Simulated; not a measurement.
# ε₂ of InP by r²SCAN, LDA and PBEsol

InP, cubic, space group F4̄3m (No. 216); a = 5.861 Å. The same cell was run with r²SCAN, LDA and PBEsol on 10 × 10 × 10 k-points with the bands interpolated in between, from independent transitions between the bands. The plot shows ε₂.

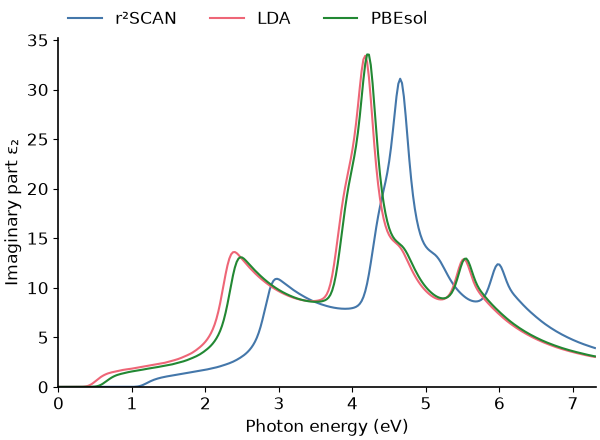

| functional | smallest vertical gap (eV) | ε∞ | one peak of ε₂ (eV) |
| --- | --- | --- | --- |
| r²SCAN | 1.16 | 9.62 | 4.7 |
| LDA | 0.48 | 12.71 | 4.2 |
| PBEsol | 0.62 | 12.00 | 4.2 |

r²SCAN opens the widest vertical gap, 1.16 eV, 0.68 eV more than LDA, and has the lowest ε∞. Moved up by 0.50 eV, the curve of LDA stays within 14 % of the tallest peak from that of r²SCAN. The attraction between electron and hole is left out; it would move strength to lower energies. Local fields are left out. All of these functionals as a rule give too small a gap. Spin–orbit coupling, sizeable for In, isn't included.

Unless a measurement is named, the values are calculated.

Wall times of the underlying runs (SCF, optical response and bands, InP, 2 atoms, k-mesh 7×7×7, dense mesh 10×10×10), all on 4 threads of Arm Neoverse V2, shared host:

| level | cutoff | wall time |
| --- | --- | --- |
| PBEsol | 420 eV | 5.7 s |
| LDA | 420 eV | 5.6 s |
| r2SCAN | 500 eV | 11 s |
